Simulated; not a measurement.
# Run report: Ti₁₂C, geometry relaxation (part 1 of 3)

Ti₁₂C (slab, 13 atoms in the cell), computed with DFT PBEsol, scalar-relativistic, plane waves, PAW, PAW set soft_1, no spin polarisation.

The structure derives from an entry of the Crystallography Open Database. The input holds or restrains some coordinates. Forces given for the steps count only the free coordinates. Figures and captions count atoms from 1; the log counts them from 0 in places.

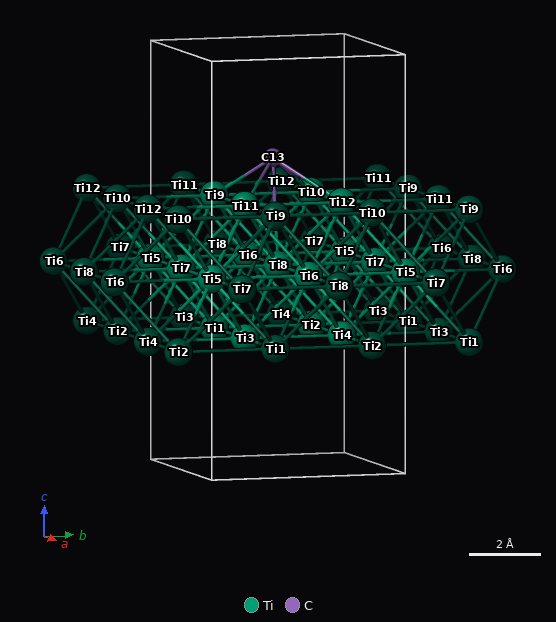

*The starting structure (ball-and-stick view of the cell of the calculation, with the vacuum cut short, seen slightly off an axis; neighbours outside the cell are drawn fainter; atoms are numbered from 1 in the order of the input). An atom can appear more than once, as a periodic image.*

## Input file
```yaml
crystal:
  lattice:
    - [5.7352564297, 0.0, 0.0]
    - [0.0, 5.7352564297, 0.0]
    - [0.0, 0.0, 19.2700584075]
  atoms:
    - { symbol: Ti, position: [0.25, 0.25, 0.2075759147] }
    - { symbol: Ti, position: [0.25, 0.75, 0.2075759147] }
    - { symbol: Ti, position: [0.75, 0.25, 0.2075759147] }
    - { symbol: Ti, position: [0.75, 0.75, 0.2075759147] }
    - { symbol: Ti, position: [0.0, 0.0, 0.3052972905] }
    - { symbol: Ti, position: [0.0, 0.5, 0.3052972905] }
    - { symbol: Ti, position: [0.5, 0.0, 0.3052972905] }
    - { symbol: Ti, position: [0.5, 0.5, 0.3052972905] }
    - { symbol: Ti, position: [0.25, 0.25, 0.4032192453] }
    - { symbol: Ti, position: [0.25, 0.75, 0.4032192453] }
    - { symbol: Ti, position: [0.75, 0.25, 0.4032192453] }
    - { symbol: Ti, position: [0.75, 0.75, 0.4032192453] }
    - { symbol: C, position: [0.4166666667, 0.5, 0.4613405014] }
basis:
  ecutwfc: 420
kpoints:
  mp_grid: { grid: [5, 5, 1] }
hamiltonian:
  xc: pbesol
  pseudopotentials: { kind: paw, paw: { folder: soft_1 } }
scf:
  occupations: { method: gaussian, width: 0.1 }
output:
  forces: true
  eigenvalues: true
  write_density: true
  write_potential: true
  elf: true
  volumetric_format: npy
relax:
  adjacent_minimum: "off"
  f_tol: 0.025
  max_steps: 16
  constraints:
    - { sites: [0, 1, 2, 3, 4, 5, 6, 7, 8, 9, 10, 11] }
    - { sites: [12], fix: xy }
efield:
  axis: 3
  dipole_correction: true
  ramp_width: 0.04
```

Hardware: 2 threads of Arm Neoverse V1, 24 GiB of memory available, shared host.

Launched with:
```bash
dft run input.yaml --threads 2 --pin off --max-ram 6144MiB --backend cpu --events-out ev --progress --plain --runs-dir out
```

## Output
```
Warning: [file] the record states the generating functional pbe (its physics header spells it `PBE`), which answers neither for hamiltonian.xc's functional nor for the pbesol family's — results may be inconsistent (PPs are generated against a specific XC)
Warning: [file] the record states the generating functional pbe (its physics header spells it `PBE`), which answers neither for hamiltonian.xc's functional nor for the pbesol family's — results may be inconsistent (PPs are generated against a specific XC)
Engine: dft, aarch64-unknown-linux-gnu
Pseudopotentials: kind: paw
Pseudopotential: Ti, paw, valence charge 12, recommended cutoff 420 eV (normal), [file]
Pseudopotential: C, paw, valence charge 4, recommended cutoff 420 eV (normal), [file]
Functional definition: PBEsol
  exchange = pbesol_x
  correlation = pbesol_c
Crystal: 13 atoms, lattice volume = 633.853 Å³
Basis set: ecut = 420 eV, 12421 PW (Γ), exchange–correlation on 80×80×270 points (8 copies of the dense FFT grid, shifted against one another)
Bands: 89, of which v1, the nominal top of the filled ones, is band 74 counted from 1 (73 counted from 0)
Symmetry: 2 space group operations
Space group: Pm (ITA 6), of the structure as read, at distance tolerance 8.6e-5 Å
k-points: 9 of 25 (time reversal used)
Non-local potential: Ti, projectors of the file, l = 0: 3, l = 1: 2, l = 2: 3, l = 3: 1
Non-local potential: C, projectors of the file, l = 0: 2, l = 1: 2, l = 2: 1
PAW form: soft (Blöchl's): semilocal exchange-correlation on the pseudo side does not see the compensation charge
PAW frozen core: Ti, regenerated for the run's functional, and the local potential with it (the file was generated under x = pbe(κ = 0.804, μ = 0.2195149727645171), c = pbe(β = 0.06672455060314922))
PAW frozen core: C, regenerated for the run's functional, and the local potential with it (the file was generated under x = pbe(κ = 0.804, μ = 0.2195149727645171), c = pbe(β = 0.06672455060314922))
PAW one-centre angular grid: Ti, 590 points (default); XC on 64 Gauss nodes
PAW one-centre angular grid: C, 110 points (default); XC on 64 Gauss nodes
Initial density: superposition of atomic densities (neutral atoms: chi_scale 0, normalization atom)
Initial wavefunctions: pseudopotential atomic-orbital guess
Functional: x = pbesol(κ = 0.804, μ = 0.12345679012345678), c = pbesol(β = 0.046)
SCF iter   1: F=—  HF=-29942.655245 eV  |F-HF|=—  |Δ(HF+E_count)|=         —  Δρ=6.69e-2  dr2=1.52e2  ethr=3.10e-3  p=0.000 e·Å  D=2.03e-7 V/Å  ΔV_dip=-0.00 eV  dr2_dipole=6.15e0  V_vac-E_F(+/−)=8.65/8.65 eV  ⟨swp⟩=11.8  Hψ=4330  notcnv=0
efield: sawtooth ramp at fractional position 0.8145 (placed from the atoms, in the widest stretch of the axis that holds none; the zero of the levels goes with the place), width 0.0400; the density the first Hamiltonian is built on has a dipole p = 0.000 e·Å; the dipole correction subtracts the counter field D = 2.03e-7 V/Å, which shifts the + side's vacuum level by -0.00 eV against the − side's; the planar-averaged density in the ramp window peaks in size at 4.0e-7 e/Å³
preconditioner: auto → LDOS  [metal: Δε(μ)=0.007 eV  Ē_g=3.354 eV  σ=0.100 eV  W_gap=0.04  n_scr=92 (ndim 8)  ℏωp=10.6 eV  f_vac=0.561  D(μ)=14.81/eV (n_scr^D=92)  β→1.0]
SCF iter   2: F=—  HF=-29944.162525 eV  |F-HF|=—  |Δ(HF+E_count)|=    1.51e0  Δρ=7.44e-2  dr2=3.63e2  ethr=3.10e-3  p=-0.791 e·Å  D=-2.26e-1 V/Å  ΔV_dip=4.35 eV  dr2_dipole=1.08e2  V_vac-E_F(+/−)=3.40/-0.95 eV  ⟨swp⟩=13.6  Hψ=5012  notcnv=0  defer=68  recentre
SCF iter   3: F=—  HF=-29926.353609 eV  |F-HF|=—  |Δ(HF+E_count)|=    1.78e1  Δρ=2.01e-2  dr2=2.05e1  ethr=3.10e-3  p=-0.235 e·Å  D=-6.70e-2 V/Å  ΔV_dip=1.29 eV  dr2_dipole=2.24e0  V_vac-E_F(+/−)=6.56/5.30 eV  ⟨swp⟩=10.8  Hψ=3845  notcnv=0  defer=34
SCF iter   4: F=—  HF=-29924.947827 eV  |F-HF|=—  |Δ(HF+E_count)|=    1.41e0  Δρ=5.65e-3  dr2=6.67e-1  ethr=3.10e-3  p=0.217 e·Å  D=6.21e-2 V/Å  ΔV_dip=-1.20 eV  dr2_dipole=4.01e-3  V_vac-E_F(+/−)=5.31/6.48 eV  ⟨swp⟩=6.4  Hψ=1665  notcnv=0  defer=34
SCF iter   5: F=—  HF=-29924.814695 eV  |F-HF|=—  |Δ(HF+E_count)|=   1.33e-1  Δρ=3.44e-3  dr2=5.78e-1  ethr=4.51e-4  p=0.008 e·Å  D=2.21e-3 V/Å  ΔV_dip=-0.04 eV  dr2_dipole=9.24e-2  V_vac-E_F(+/−)=5.15/5.18 eV  ⟨swp⟩=5.1  Hψ=1445  notcnv=0  defer=37
SCF iter   6: F=—  HF=-29924.798282 eV  |F-HF|=—  |Δ(HF+E_count)|=   1.64e-2  Δρ=4.21e-3  dr2=2.76e-1  ethr=3.91e-4  p=-0.227 e·Å  D=-6.47e-2 V/Å  ΔV_dip=1.25 eV  dr2_dipole=5.22e-2  V_vac-E_F(+/−)=4.88/3.65 eV  ⟨swp⟩=3.4  Hψ=1117  notcnv=0  defer=35
SCF iter   7: F=—  HF=-29924.786397 eV  |F-HF|=—  |Δ(HF+E_count)|=   1.19e-2  Δρ=9.62e-4  dr2=2.14e-2  ethr=1.87e-4  p=-0.255 e·Å  D=-7.27e-2 V/Å  ΔV_dip=1.40 eV  dr2_dipole=1.16e-2  V_vac-E_F(+/−)=4.89/3.49 eV  ⟨swp⟩=2.0  Hψ=1122  notcnv=0  defer=32
SCF iter   8: F=—  HF=-29924.788927 eV  |F-HF|=—  |Δ(HF+E_count)|=   2.53e-3  Δρ=7.10e-4  dr2=6.83e-3  ethr=1.45e-5  p=-0.175 e·Å  D=-5.00e-2 V/Å  ΔV_dip=0.96 eV  dr2_dipole=2.42e-4  V_vac-E_F(+/−)=4.91/3.95 eV  ⟨swp⟩=3.0  Hψ=1126  notcnv=0  defer=32
SCF iter   9: F=—  HF=-29924.792145 eV  |F-HF|=—  |Δ(HF+E_count)|=   3.22e-3  Δρ=4.75e-4  dr2=2.09e-2  ethr=4.61e-6  p=-0.146 e·Å  D=-4.16e-2 V/Å  ΔV_dip=0.80 eV  dr2_dipole=8.38e-3  V_vac-E_F(+/−)=4.91/4.11 eV  ⟨swp⟩=3.3  Hψ=1104  notcnv=0  defer=33
SCF iter  10: F=—  HF=-29924.791605 eV  |F-HF|=—  |Δ(HF+E_count)|=   5.41e-4  Δρ=2.01e-4  dr2=5.06e-4  ethr=4.61e-6  p=-0.162 e·Å  D=-4.62e-2 V/Å  ΔV_dip=0.89 eV  dr2_dipole=3.53e-5  V_vac-E_F(+/−)=4.89/4.00 eV  ⟨swp⟩=2.4  Hψ=961  notcnv=0  defer=32
SCF iter  11: F=—  HF=-29924.791960 eV  |F-HF|=—  |Δ(HF+E_count)|=   3.55e-4  Δρ=1.30e-4  dr2=3.20e-4  ethr=3.42e-7  p=-0.164 e·Å  D=-4.69e-2 V/Å  ΔV_dip=0.90 eV  dr2_dipole=3.57e-5  V_vac-E_F(+/−)=4.88/3.98 eV  ⟨swp⟩=3.6  Hψ=1445  notcnv=0  defer=31
SCF iter  12: F=—  HF=-29924.792037 eV  |F-HF|=—  |Δ(HF+E_count)|=   7.63e-5  Δρ=5.55e-5  dr2=3.08e-5  ethr=2.16e-7  p=-0.165 e·Å  D=-4.71e-2 V/Å  ΔV_dip=0.91 eV  dr2_dipole=2.10e-6  V_vac-E_F(+/−)=4.89/3.98 eV  ⟨swp⟩=2.0  Hψ=833  notcnv=0  defer=31
SCF iter  13: F=-29924.792055 eV  HF=-29924.792060 eV  |F-HF|=4.82e-6  |Δ(HF+E_count)|=   2.36e-5  Δρ=3.17e-5  dr2=1.40e-5  ethr=1.06e-8  p=-0.166 e·Å  D=-4.73e-2 V/Å  ΔV_dip=0.91 eV  dr2_dipole=2.29e-9  V_vac-E_F(+/−)=4.89/3.97 eV  ⟨swp⟩=35.7  Hψ=10574  notcnv=0
SCF 1 converged in 13 iterations: F = -29924.792055 eV  dr2 = 1.40e-5
  greatest PAW one-centre occupation: 0.999 electrons in one spin orbital (limit 2), on the Ti atom at site 4 (counted from 0), in its partial waves of l = 0
relax step   1: F+E_penalty+E_count = -29924.79205539 eV  Δ(F+E_penalty+E_count) = +0.000e0 eV  max|allowed force component| = 3.100e0 eV/Å  Δτ_max = 0.0000 Å  (13 SCF iters, dr2 threshold 1.56e-5 eV, accepted)
Initial density: handed on by an earlier stage of this run
Initial wavefunctions: those handed on with the density
iter 1 solved again at ethr=4.17e-4 eV; its pass at ethr=3.10e-3 eV (dr2=6.18e-1 eV) is discarded
SCF iter   1: F=—  HF=-29925.363896 eV  |F-HF|=—  |Δ(HF+E_count)|=         —  Δρ=5.86e-3  dr2=6.87e-1  ethr=4.17e-4  p=-0.166 e·Å  D=-4.73e-2 V/Å  ΔV_dip=0.91 eV  dr2_dipole=9.70e-2  V_vac-E_F(+/−)=4.90/3.99 eV  ⟨swp⟩=1.2  Hψ=2364  notcnv=0  defer=19
efield: sawtooth ramp at fractional position 0.8145 (handed on by an earlier solve), width 0.0400; the density the first Hamiltonian is built on has a dipole p = -0.166 e·Å; the dipole correction subtracts the counter field D = -4.73e-2 V/Å, which shifts the + side's vacuum level by +0.91 eV against the − side's; the planar-averaged density in the ramp window peaks in size at 3.1e-6 e/Å³
eigensolver tolerance schedule calibrated: the retry pair's looser diagonalisation under-reported the residual by θ = 0.10 (0.12/decade); ethr = c·dr2/N_el runs at the constant in force after the calibration composes with the one it found (an armed cap, an earlier calibration), c = 7.4e-2
preconditioner: auto → LDOS  [metal: Δε(μ)=0.017 eV  Ē_g=2.632 eV  σ=0.100 eV  W_gap=0.09  n_scr=92 (ndim 8)  ℏωp=10.6 eV  f_vac=0.586  D(μ)=27.99/eV (n_scr^D=252)  β→1.0]
SCF iter   2: F=—  HF=-29925.302271 eV  |F-HF|=—  |Δ(HF+E_count)|=   6.16e-2  Δρ=3.16e-3  dr2=8.91e-2  ethr=3.43e-4  p=-0.127 e·Å  D=-3.63e-2 V/Å  ΔV_dip=0.70 eV  dr2_dipole=5.71e-3  V_vac-E_F(+/−)=4.67/3.97 eV  ⟨swp⟩=2.2  Hψ=1120  notcnv=0  defer=19
SCF iter   3: F=—  HF=-29925.288197 eV  |F-HF|=—  |Δ(HF+E_count)|=   1.41e-2  Δρ=8.69e-4  dr2=1.72e-2  ethr=4.45e-5  p=-0.134 e·Å  D=-3.83e-2 V/Å  ΔV_dip=0.74 eV  dr2_dipole=2.01e-3  V_vac-E_F(+/−)=4.71/3.97 eV  ⟨swp⟩=3.0  Hψ=1509  notcnv=0  defer=21
SCF iter   4: F=—  HF=-29925.286784 eV  |F-HF|=—  |Δ(HF+E_count)|=   1.41e-3  Δρ=3.72e-4  dr2=3.19e-3  ethr=8.61e-6  p=-0.129 e·Å  D=-3.68e-2 V/Å  ΔV_dip=0.71 eV  dr2_dipole=6.35e-4  V_vac-E_F(+/−)=4.68/3.97 eV  ⟨swp⟩=2.0  Hψ=1199  notcnv=0  defer=21
SCF iter   5: F=—  HF=-29925.286628 eV  |F-HF|=—  |Δ(HF+E_count)|=   1.56e-4  Δρ=7.92e-5  dr2=7.04e-5  ethr=1.59e-6  p=-0.127 e·Å  D=-3.61e-2 V/Å  ΔV_dip=0.70 eV  dr2_dipole=6.88e-6  V_vac-E_F(+/−)=4.66/3.97 eV  ⟨swp⟩=2.0  Hψ=1019  notcnv=0  defer=21
SCF iter   6: F=-29925.286653 eV  HF=-29925.286656 eV  |F-HF|=2.52e-6  |Δ(HF+E_count)|=   2.78e-5  Δρ=4.28e-5  dr2=2.00e-5  ethr=3.52e-8  p=-0.126 e·Å  D=-3.59e-2 V/Å  ΔV_dip=0.69 eV  dr2_dipole=1.53e-7  V_vac-E_F(+/−)=4.66/3.97 eV  ⟨swp⟩=27.7  Hψ=8900  notcnv=0
SCF 2 converged in 6 iterations: F = -29925.286653 eV  dr2 = 2.00e-5
relax step   2: F+E_penalty+E_count = -29925.28665323 eV  Δ(F+E_penalty+E_count) = -4.946e-1 eV  max|allowed force component| = 1.934e0 eV/Å  Δτ_max = 0.1950 Å  (6 SCF iters, dr2 threshold 1.00e-4 eV, accepted)
iter 1 solved again at ethr=3.24e-4 eV; its pass at ethr=3.10e-3 eV (dr2=4.80e-1 eV) is discarded
```

Run time: the PBEsol relaxation behind this (13 atoms in its input) took 3.6 min (wall time) on 2 threads of Arm Neoverse V1. The machine was shared, so the time is rough. The program was a development build.
